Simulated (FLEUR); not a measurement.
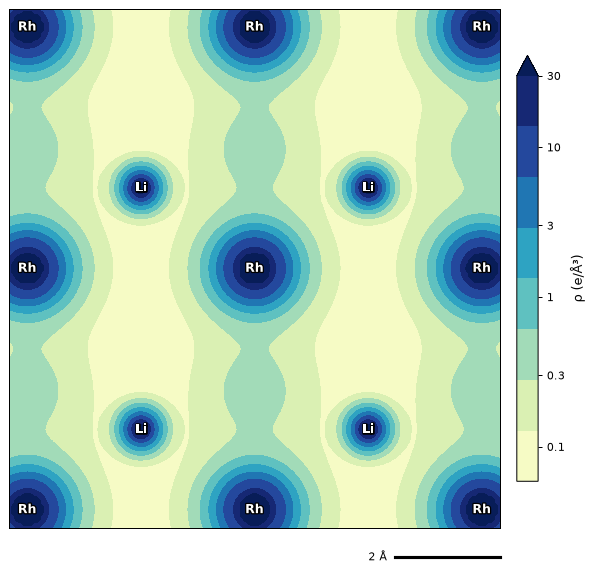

The picture shows: LiRh. Total electron density on the (110) plane of the conventional cell.

Space group P-6m2; a structure from a database of computed crystals, not necessarily the ambient phase.

Method: FLEUR Kohn-Sham DFT of a periodic cell, PBEsol, all-electron in FLEUR MaX-R8.1 (later development tree).

Question: What does the map show?

Answer:
- The section cuts through Rh and Li sites.
- Li–Rh (2.65 Å): ρ at the midpoint is about 0.24 e/Å³.
- Between the atoms the lowest density in this plane is 0.06 e/Å³.

Run time: the PBEsol band structure behind this (2 atoms in its input) needed 46 s (wall time) on one thread of Arm Neoverse V1. The host was shared with other jobs, which can slow a run.
